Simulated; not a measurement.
**Geometry relaxation, with input and output: HF**

- system: HF
- method: RKS PBE0-D4/def2-TZVP

Figures and captions count atoms from 1; the log counts them from 0 in places.

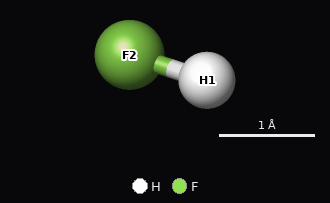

**Figure 1.** The structure as given in the input (ball-and-stick view, seen at a tilt; atoms are numbered from 1 in the order of the input).

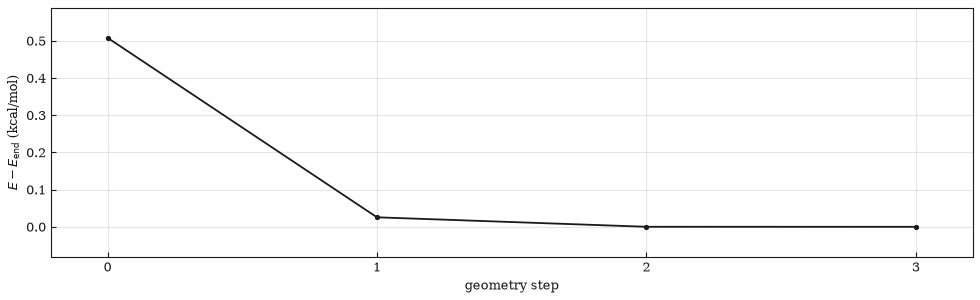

**Figure 2.** Progress of the relaxation, step by step (the first geometry is step 0 here and step 1 in the log). The largest moves after the best rigid fit, 0.014 Å, are those of H1 and F2. By element the largest moves are F 0.014 Å, H 0.014 Å. Among the contacts that change: H1–F2 0.948 → 0.920 Å. After 3 geometry steps the energy has fallen by 0.51 kcal/mol. The largest force component goes from 1.3 to 0.0049 eV/Å. (Atoms are counted from 1 in the order of the input.)

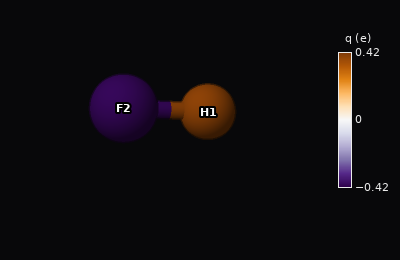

**Figure 3.** Mulliken charges, as the colour of each atom (ball-and-stick view, seen at a tilt; atoms are numbered from 1 in the order of the input). By element: H +0.40 and F −0.40 e.

These pictures come from the run below.

**The input**
```yaml
crystal:
  periodic: [false, false, false]
  atoms:
    - {symbol: H, position_ang: [-0.973266, -1.440485, 1.428346]}
    - {symbol: F, position_ang: [-0.164445, -1.538974, 1.912756]}
basis:
  gaussian: {orbitals: def2-TZVP}
hamiltonian: {xc: pbe0, dispersion: d4}
relax: {f_tol: 0.005, max_steps: 200}
```

Run as:
```bash
dft run in.yaml --threads 8 --pin off --events-out ev --progress --plain --max-ram 19148MiB
```

**What the program printed**
```
Functional definition: PBE0
  name "PBE0"
  cite "Adamo & Barone, J. Chem. Phys. 110, 6158 (1999) doi:10.1063/1.478522"
  cite "Perdew, Burke & Ernzerhof, Phys. Rev. Lett. 77, 3865 (1996) doi:10.1103/PhysRevLett.77.3865"
  parent pbe
  parameter a = 0.25
  parameter kappa = 0.804
  parameter beta = 0.06672455060314922
  exchange = (1 - a)*pbe_x(kappa = kappa, mu = beta*pi^2/3) + a*exact_x
  correlation = pbe_c(beta = beta)
200 factors; their error is unknown
mean field evaluation 1: about -2730.3948 eV, gradient 3.1e1 eV
mean field evaluation 2: about -2729.0256 eV, gradient 4.6e1 eV
mean field evaluation 4: about -2731.7670 eV, gradient 1.4e-1 eV
mean field evaluation 8: about -2731.7796 eV, gradient 1.1e-2 eV
mean field -2731.77964357 eV, -100.3910502346 hartree, gradient 6.8e-6 eV, S^2 0.000000; 0 other end points of the search recorded, 0 dependent functions left out
the calculation of the forces begins
reference -2731.77965240 eV, -100.3910505591 hartree; 5, 5 occupied and 32, 32 virtual orbitals, 200 factors
relax step   1: F+E_penalty+E_count = -2731.78116598 eV  Δ(F+E_penalty+E_count) = +0.000e0 eV  max|allowed force component| = 1.306e0 eV/Å  Δτ_max = 0.0000 Å  (21 SCF iters, accepted)
these checks for a lower state are left out or cut short: starts, cluster_reference, orbital_swaps, neighbouring_geometries, increment
200 factors; their error is unknown
mean field evaluation 16: about -2731.7879 eV, gradient 5.2e-3 eV
mean field -2731.80058702 eV, -100.3918198921 hartree, gradient 2.5e-5 eV, S^2 0.000000; 0 other end points of the search recorded, 0 dependent functions left out
the calculation of the forces begins
reference -2731.80059555 eV, -100.3918202054 hartree; 5, 5 occupied and 32, 32 virtual orbitals, 200 factors
relax step   2: F+E_penalty+E_count = -2731.80210231 eV  Δ(F+E_penalty+E_count) = -2.094e-2 eV  max|allowed force component| = 3.088e-1 eV/Å  Δτ_max = 0.0109 Å  (24 SCF iters, accepted)
these checks for a lower state are left out or cut short: starts, cluster_reference, orbital_swaps, neighbouring_geometries, increment
200 factors; their error is unknown
mean field -2731.80169382 eV, -100.3918605663 hartree, gradient 2.5e-5 eV, S^2 0.000000; 0 other end points of the search recorded, 0 dependent functions left out
the calculation of the forces begins
reference -2731.80170225 eV, -100.3918608761 hartree; 5, 5 occupied and 32, 32 virtual orbitals, 200 factors
relax step   3: F+E_penalty+E_count = -2731.80320697 eV  Δ(F+E_penalty+E_count) = -1.105e-3 eV  max|allowed force component| = 2.361e-2 eV/Å  Δτ_max = 0.0033 Å  (25 SCF iters, accepted)
these checks for a lower state are left out or cut short: starts, cluster_reference, orbital_swaps, neighbouring_geometries, increment
200 factors; their error is unknown
mean field evaluation 32: about -2731.7890 eV, gradient 2.0e-5 eV
mean field -2731.80169966 eV, -100.3918607810 hartree, gradient 2.5e-5 eV, S^2 0.000000; 0 other end points of the search recorded, 0 dependent functions left out
the calculation of the forces begins
reference -2731.80170810 eV, -100.3918610911 hartree; 5, 5 occupied and 32, 32 virtual orbitals, 200 factors
relax step   4: F+E_penalty+E_count = -2731.80321299 eV  Δ(F+E_penalty+E_count) = -6.022e-6 eV  max|allowed force component| = 4.901e-3 eV/Å  Δτ_max = 0.0003 Å  (25 SCF iters, accepted)
200 factors; their error is unknown
mean field -2731.80169966 eV, -100.3918607810 hartree, gradient 2.5e-5 eV, S^2 0.000000; 1 other end points of the search recorded, 0 dependent functions left out
the calculation of the forces begins
reference -2731.80170810 eV, -100.3918610911 hartree; 5, 5 occupied and 32, 32 virtual orbitals, 200 factors
Total energy: -2731.80322143 eV, -100.3919167048 hartree
Atom 0 at    -0.961419    -1.441928     1.435441 Å, force     0.004901    -0.000597     0.002935 eV/Å
Atom 1 at    -0.176292    -1.537531     1.905661 Å, force    -0.004901     0.000597    -0.002935 eV/Å
Dipole moment:    -0.342035     0.041649    -0.204848 e Å
```

**Trajectory as extended XYZ (Å, eV, eV/Å), 4 frames, from step=1 to step=4**
```
2
Properties=species:S:1:pos:R:3:forces:R:3 step=1 energy=-2731.78117
H    -0.9733   -1.4405    1.4283    1.3060  -0.1590   0.7822
F    -0.1644   -1.5390    1.9128   -1.3060   0.1590  -0.7822
2
Properties=species:S:1:pos:R:3:forces:R:3 step=2 energy=-2731.80210
H    -0.9640   -1.4416    1.4339    0.3088  -0.0376   0.1849
F    -0.1737   -1.5378    1.9072   -0.3088   0.0376  -0.1849
2
Properties=species:S:1:pos:R:3:forces:R:3 step=3 energy=-2731.80321
H    -0.9612   -1.4420    1.4356   -0.0236   0.0029  -0.0141
F    -0.1765   -1.5375    1.9055    0.0236  -0.0029   0.0141
2
Properties=species:S:1:pos:R:3:forces:R:3 step=4 energy=-2731.80321
H    -0.9614   -1.4419    1.4354    0.0049  -0.0006   0.0029
F    -0.1763   -1.5375    1.9057   -0.0049   0.0006  -0.0029
```

**Key numbers**

- outcome: converged
- total energy: −2731.8032 eV
- mean-field energy: −2731.8017 eV
- dispersion energy: −0.0015 eV
- SCF solution under orbital rotations: stable
- largest force (length of the vector) at the end: 0.006 eV/Å
- dipole moment: 1.93 D
- hardware: 8 threads of Arm Neoverse V2, 23 GiB of memory available, shared host
- peak memory: 0.57 GiB

Cost: the PBE0-D4/def2-TZVP relaxation behind this (2 atoms in its input) took 0.4 s of wall time on 8 threads of Arm Neoverse V2. The machine was shared, and the program was a development build.
